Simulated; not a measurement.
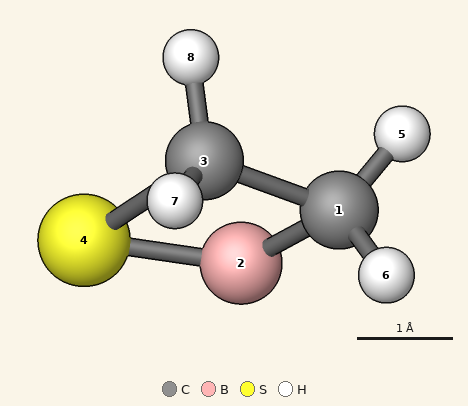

Fig. 1: The structure as given in the input (ball-and-stick view, seen at a tilt; atoms are numbered from 1 in the order of the input).

**Geometry relaxation, with input and output: C2H4BS (charge +1)**

- system: C2H4BS, charge +1
- method: RKS PBE0-D4/def2-TZVP

Figures and captions count atoms from 1; the log counts them from 0 in places.

## Input file
```yaml
crystal:
  periodic: [false, false, false]
  atoms:
    - {symbol: C, position_ang: [-0.677278, 0.662121, 0.379497]}
    - {symbol: B, position_ang: [-1.405107, -0.368589, -0.417875]}
    - {symbol: C, position_ang: [0.277959, -0.598445, 0.228902]}
    - {symbol: S, position_ang: [-0.846190, -1.880923, -0.860133]}
    - {symbol: H, position_ang: [-1.006185, 0.852399, 1.419309]}
    - {symbol: H, position_ang: [-0.308279, 1.567232, -0.140315]}
    - {symbol: H, position_ang: [1.164150, -0.408104, -0.402055]}
    - {symbol: H, position_ang: [0.458489, -1.132026, 1.178857]}
basis:
  gaussian: {orbitals: def2-TZVP}
total_charge: 1
hamiltonian: {xc: pbe0, dispersion: d4}
relax: {f_tol: 0.005, max_steps: 200}
```

Machine: 2 threads of Arm Neoverse V2, 95 GiB of memory available, shared host.

Run as:
```bash
dft run in.yaml --threads 2 --pin off --events-out ev --progress --plain --max-ram 4352MiB
```

## The program's output
```
Functional definition: PBE0
  name "PBE0"
  cite "Adamo & Barone, J. Chem. Phys. 110, 6158 (1999) doi:10.1063/1.478522"
  cite "Perdew, Burke & Ernzerhof, Phys. Rev. Lett. 77, 3865 (1996) doi:10.1103/PhysRevLett.77.3865"
  parent pbe
  parameter a = 0.25
  parameter kappa = 0.804
  parameter beta = 0.06672455060314922
  exchange = (1 - a)*pbe_x(kappa = kappa, mu = beta*pi^2/3) + a*exact_x
  correlation = pbe_c(beta = beta)
976 factors; their error is unknown
mean field evaluation 1: about -13621.9262 eV, gradient 7.7e1 eV
mean field evaluation 2: about -13591.6899 eV, gradient 1.2e2 eV
mean field evaluation 4: about -13635.9038 eV, gradient 8.2e0 eV
mean field evaluation 8: about -13636.0717 eV, gradient 1.3e-1 eV
mean field evaluation 16: about -13636.0824 eV, gradient 3.2e-4 eV
mean field -13636.08239169 eV, -501.1167850259 hartree, gradient 8.6e-6 eV, S^2 0.000000; 0 other end points of the search recorded, 0 dependent functions left out
the calculation of the forces begins
reference -13636.08241959 eV, -501.1167860514 hartree; 18, 18 occupied and 136, 136 virtual orbitals, 976 factors
relax step   1: F+E_penalty+E_count = -13636.19548022 eV  Δ(F+E_penalty+E_count) = +0.000e0 eV  max|allowed force component| = 8.852e-1 eV/Å  Δτ_max = 0.0000 Å  (30 SCF iters, accepted)
these checks for a lower state are left out or cut short: starts, cluster_reference, orbital_swaps, neighbouring_geometries, increment
976 factors; their error is unknown
mean field -13636.11913338 eV, -501.1181352584 hartree, gradient 1.2e-5 eV, S^2 0.000000; 0 other end points of the search recorded, 0 dependent functions left out
the calculation of the forces begins
reference -13636.11916119 eV, -501.1181362802 hartree; 18, 18 occupied and 136, 136 virtual orbitals, 976 factors
relax step   2: F+E_penalty+E_count = -13636.23252583 eV  Δ(F+E_penalty+E_count) = -3.705e-2 eV  max|allowed force component| = 4.213e-1 eV/Å  Δτ_max = 0.0194 Å  (34 SCF iters, accepted)
these checks for a lower state are left out or cut short: starts, cluster_reference, orbital_swaps, neighbouring_geometries, increment
976 factors; their error is unknown
mean field evaluation 32: about -13636.1257 eV, gradient 1.2e-5 eV
mean field -13636.12567362 eV, -501.1183756077 hartree, gradient 1.2e-5 eV, S^2 0.000000; 0 other end points of the search recorded, 0 dependent functions left out
the calculation of the forces begins
reference -13636.12570137 eV, -501.1183766275 hartree; 18, 18 occupied and 136, 136 virtual orbitals, 976 factors
relax step   3: F+E_penalty+E_count = -13636.23922249 eV  Δ(F+E_penalty+E_count) = -6.697e-3 eV  max|allowed force component| = 1.136e-1 eV/Å  Δτ_max = 0.0125 Å  (34 SCF iters, accepted)
these checks for a lower state are left out or cut short: starts, cluster_reference, orbital_swaps, neighbouring_geometries, increment
976 factors; their error is unknown
mean field -13636.12655491 eV, -501.1184079943 hartree, gradient 1.1e-5 eV, S^2 0.000000; 0 other end points of the search recorded, 0 dependent functions left out
the calculation of the forces begins
reference -13636.12658265 eV, -501.1184090140 hartree; 18, 18 occupied and 136, 136 virtual orbitals, 976 factors
relax step   4: F+E_penalty+E_count = -13636.24012229 eV  Δ(F+E_penalty+E_count) = -8.998e-4 eV  max|allowed force component| = 9.512e-2 eV/Å  Δτ_max = 0.0055 Å  (34 SCF iters, accepted)
these checks for a lower state are left out or cut short: starts, cluster_reference, orbital_swaps, neighbouring_geometries, increment
976 factors; their error is unknown
mean field -13636.12651776 eV, -501.1184066291 hartree, gradient 1.1e-5 eV, S^2 0.000000; 0 other end points of the search recorded, 0 dependent functions left out
the calculation of the forces begins
reference -13636.12654553 eV, -501.1184076495 hartree; 18, 18 occupied and 136, 136 virtual orbitals, 976 factors
relax step   5: F+E_penalty+E_count = -13636.24010718 eV  Δ(F+E_penalty+E_count) = +1.511e-5 eV  max|allowed force component| = 9.042e-2 eV/Å  Δτ_max = 0.0125 Å  (32 SCF iters, rejected (line search))
these checks for a lower state are left out or cut short: starts, cluster_reference, orbital_swaps, neighbouring_geometries, increment
976 factors; their error is unknown
mean field -13636.12719894 eV, -501.1184316621 hartree, gradient 1.1e-5 eV, S^2 0.000000; 0 other end points of the search recorded, 0 dependent functions left out
the calculation of the forces begins
reference -13636.12722670 eV, -501.1184326821 hartree; 18, 18 occupied and 136, 136 virtual orbitals, 976 factors
relax step   6: F+E_penalty+E_count = -13636.24076793 eV  Δ(F+E_penalty+E_count) = -6.456e-4 eV  max|allowed force component| = 3.230e-2 eV/Å  Δτ_max = 0.0061 Å  (34 SCF iters, accepted)
these checks for a lower state are left out or cut short: starts, cluster_reference, orbital_swaps, neighbouring_geometries, increment
976 factors; their error is unknown
mean field -13636.12727949 eV, -501.1184346223 hartree, gradient 1.1e-5 eV, S^2 0.000000; 0 other end points of the search recorded, 0 dependent functions left out
the calculation of the forces begins
reference -13636.12730725 eV, -501.1184356423 hartree; 18, 18 occupied and 136, 136 virtual orbitals, 976 factors
relax step   7: F+E_penalty+E_count = -13636.24085519 eV  Δ(F+E_penalty+E_count) = -8.726e-5 eV  max|allowed force component| = 6.840e-3 eV/Å  Δτ_max = 0.0031 Å  (33 SCF iters, accepted)
these checks for a lower state are left out or cut short: starts, cluster_reference, orbital_swaps, neighbouring_geometries, increment
976 factors; their error is unknown
mean field evaluation 64: about -13636.1271 eV, gradient 3.7e-1 eV
mean field -13636.12728229 eV, -501.1184347252 hartree, gradient 1.1e-5 eV, S^2 0.000000; 0 other end points of the search recorded, 0 dependent functions left out
the calculation of the forces begins
reference -13636.12731005 eV, -501.1184357452 hartree; 18, 18 occupied and 136, 136 virtual orbitals, 976 factors
relax step   8: F+E_penalty+E_count = -13636.24085718 eV  Δ(F+E_penalty+E_count) = -1.997e-6 eV  max|allowed force component| = 7.263e-4 eV/Å  Δτ_max = 0.0003 Å  (34 SCF iters, accepted)
```

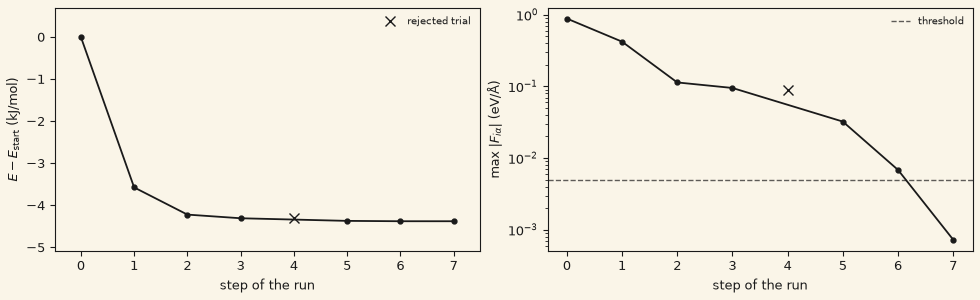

Fig. 2: Progress of the relaxation, step by step (the first geometry is step 0 here and step 1 in the log).

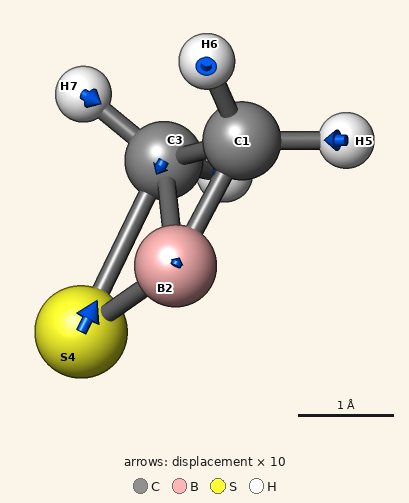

Fig. 3: The starting structure with the displacements as blue arrows, magnified 10 times (ball-and-stick view, seen at a tilt). The two geometries are laid on each other by the best rigid fit. S4 moves most after the best rigid fit: 0.039 Å. Largest moves by element: S 0.039 Å, H 0.027 Å, C 0.017 Å, B 0.010 Å. Distances before and after: C3–S4 2.023 → 1.968 Å, C3–H7 1.104 → 1.085 Å, C1–H5 1.107 → 1.088 Å, C1–B2 1.493 → 1.475 Å. The energy falls by 4.38 kJ/mol in 7 geometry steps. Largest force component: 0.89 eV/Å at the start, 0.00073 eV/Å at the end. The line search rejected the trial step at point 4 (counted from 0) and went back. (Atoms are counted from 1 in the order of the input.)

```
976 factors; their error is unknown
mean field -13636.12728229 eV, -501.1184347252 hartree, gradient 1.1e-5 eV, S^2 0.000000; 1 other end points of the search recorded, 0 dependent functions left out
the calculation of the forces begins
reference -13636.12731005 eV, -501.1184357452 hartree; 18, 18 occupied and 136, 136 virtual orbitals, 976 factors
Total energy: -13636.24088494 eV, -501.1226095455 hartree
Atom 0 at    -0.682093     0.657622     0.375352 Å, force     0.000605     0.000726     0.000615 eV/Å
Atom 1 at    -1.399038    -0.362742    -0.412259 Å, force    -0.000116    -0.000716    -0.000380 eV/Å
Atom 2 at     0.270069    -0.610785     0.219761 Å, force    -0.000350    -0.000317    -0.000264 eV/Å
Atom 3 at    -0.826557    -1.854688    -0.839817 Å, force    -0.000013    -0.000360    -0.000181 eV/Å
Atom 4 at    -0.990062     0.838660     1.403200 Å, force     0.000152     0.000421    -0.000331 eV/Å
Atom 5 at    -0.303796     1.542261    -0.132976 Å, force    -0.000246     0.000052     0.000469 eV/Å
Atom 6 at     1.142037    -0.402035    -0.391487 Å, force    -0.000099     0.000026     0.000233 eV/Å
Atom 7 at     0.446999    -1.114629     1.164413 Å, force     0.000067     0.000168    -0.000160 eV/Å
Dipole moment:     0.069192     0.345481     0.189139 e Å
```

## Trajectory as extended XYZ (Å, eV, eV/Å), 8 frames, from step=1 to step=8
```
8
Properties=species:S:1:pos:R:3:forces:R:3 step=1 energy=-13636.19548
C    -0.6773    0.6621    0.3795   -0.1259   0.1576   0.0155
B    -1.4051   -0.3686   -0.4179    0.4375  -0.3273   0.0456
C     0.2780   -0.5984    0.2289    0.4013  -0.2672   0.0576
S    -0.8462   -1.8809   -0.8601   -0.0460   0.8852   0.3841
H    -1.0062    0.8524    1.4193    0.1958  -0.1380  -0.5702
H    -0.3083    1.5672   -0.1403   -0.1836  -0.5246   0.2724
H     1.1642   -0.4081   -0.4021   -0.5391  -0.0981   0.3457
H     0.4585   -1.1320    1.1789   -0.1400   0.3125  -0.5507
8
Properties=species:S:1:pos:R:3:forces:R:3 step=2 energy=-13636.23253
C    -0.6778    0.6583    0.3775   -0.0368   0.0441   0.0052
B    -1.4023   -0.3649   -0.4148    0.2269  -0.2005   0.0095
C     0.2785   -0.5960    0.2303    0.0019  -0.1957  -0.0894
S    -0.8392   -1.8657   -0.8503   -0.0026   0.4213   0.1915
H    -0.9975    0.8430    1.4065    0.0523  -0.0304  -0.1599
H    -0.3080    1.5499   -0.1359   -0.0550  -0.1408   0.0796
H     1.1510   -0.4074   -0.3952   -0.1465  -0.0042   0.1016
H     0.4529   -1.1234    1.1682   -0.0400   0.1060  -0.1382
8
Properties=species:S:1:pos:R:3:forces:R:3 step=3 energy=-13636.23922
C    -0.6769    0.6555    0.3766   -0.0537   0.0251  -0.0120
B    -1.3988   -0.3646   -0.4131    0.0406   0.0175   0.0260
C     0.2750   -0.5999    0.2269   -0.0758  -0.1136  -0.0861
S    -0.8339   -1.8565   -0.8438    0.0460   0.0339   0.0360
H    -0.9926    0.8384    1.4012   -0.0025   0.0068   0.0212
H    -0.3066    1.5417   -0.1337    0.0095   0.0192  -0.0065
H     1.1433   -0.4041   -0.3923    0.0255   0.0134  -0.0062
H     0.4481   -1.1168    1.1642    0.0104  -0.0023   0.0276
8
Properties=species:S:1:pos:R:3:forces:R:3 step=4 energy=-13636.24012
C    -0.6779    0.6560    0.3764   -0.0567   0.0415  -0.0058
B    -1.3979   -0.3643   -0.4125   -0.0047   0.0466   0.0191
C     0.2722   -0.6031    0.2242    0.0023  -0.0951  -0.0427
S    -0.8294   -1.8549   -0.8411    0.0207  -0.0262  -0.0028
H    -0.9918    0.8387    1.4020    0.0021   0.0024   0.0104
H    -0.3058    1.5421   -0.1335    0.0074   0.0077  -0.0017
H     1.1417   -0.4040   -0.3929    0.0168   0.0139   0.0064
H     0.4465   -1.1168    1.1635    0.0120   0.0091   0.0170
8
Properties=species:S:1:pos:R:3:forces:R:3 step=5 energy=-13636.24011 accepted=F
C    -0.6849    0.6578    0.3742    0.0554   0.0058   0.0274
B    -1.4022   -0.3615   -0.4131    0.0144   0.0488   0.0288
C     0.2708   -0.6142    0.2185   -0.0352   0.0565   0.0100
S    -0.8285   -1.8517   -0.8393    0.0369  -0.0904  -0.0249
H    -0.9919    0.8404    1.4026    0.0073  -0.0136  -0.0152
H    -0.3060    1.5437   -0.1327   -0.0005  -0.0216   0.0021
H     1.1466   -0.4053   -0.3875   -0.0300   0.0167  -0.0347
H     0.4537   -1.1156    1.1635   -0.0484  -0.0022   0.0064
8
Properties=species:S:1:pos:R:3:forces:R:3 step=6 energy=-13636.24077
C    -0.6806    0.6571    0.3758   -0.0213   0.0132  -0.0035
B    -1.3987   -0.3632   -0.4123   -0.0012   0.0170   0.0072
C     0.2708   -0.6083    0.2212    0.0072  -0.0323  -0.0115
S    -0.8278   -1.8547   -0.8403    0.0088  -0.0093  -0.0004
H    -0.9911    0.8390    1.4026    0.0027  -0.0011   0.0041
H    -0.3049    1.5425   -0.1331    0.0049   0.0009  -0.0008
H     1.1424   -0.4032   -0.3918   -0.0005   0.0059   0.0023
H     0.4474   -1.1157    1.1640   -0.0006   0.0057   0.0025
8
Properties=species:S:1:pos:R:3:forces:R:3 step=7 energy=-13636.24086
C    -0.6822    0.6575    0.3753   -0.0005   0.0037   0.0017
B    -1.3991   -0.3628   -0.4124   -0.0017   0.0031   0.0006
C     0.2698   -0.6108    0.2196    0.0068  -0.0024   0.0019
S    -0.8266   -1.8547   -0.8398    0.0010  -0.0028  -0.0008
H    -0.9898    0.8385    1.4032   -0.0010   0.0004  -0.0013
H    -0.3036    1.5421   -0.1329   -0.0016  -0.0003   0.0001
H     1.1420   -0.4018   -0.3913   -0.0015  -0.0008  -0.0012
H     0.4470   -1.1143    1.1644   -0.0016  -0.0009  -0.0009
8
Properties=species:S:1:pos:R:3:forces:R:3 step=8 energy=-13636.24086
C    -0.6821    0.6576    0.3754    0.0006   0.0007   0.0006
B    -1.3990   -0.3627   -0.4123   -0.0001  -0.0007  -0.0004
C     0.2701   -0.6108    0.2198   -0.0003  -0.0003  -0.0003
S    -0.8266   -1.8547   -0.8398    0.0000  -0.0004  -0.0002
H    -0.9901    0.8387    1.4032    0.0002   0.0004  -0.0003
H    -0.3038    1.5423   -0.1330   -0.0002   0.0001   0.0005
H     1.1420   -0.4020   -0.3915   -0.0001   0.0000   0.0002
H     0.4470   -1.1146    1.1644    0.0001   0.0002  -0.0002
```

## Key numbers

| quantity | value |
| --- | --- |
| outcome | converged |
| total energy | −13636.2409 eV |
| mean-field energy | −13636.1273 eV |
| dispersion energy | −0.1136 eV |
| SCF solution under orbital rotations | stable |
| largest force (length of the vector) at the end | 0.001 eV/Å |
| wall time | 26 s (CPU time 50 s) |
| peak memory | 0.39 GiB |
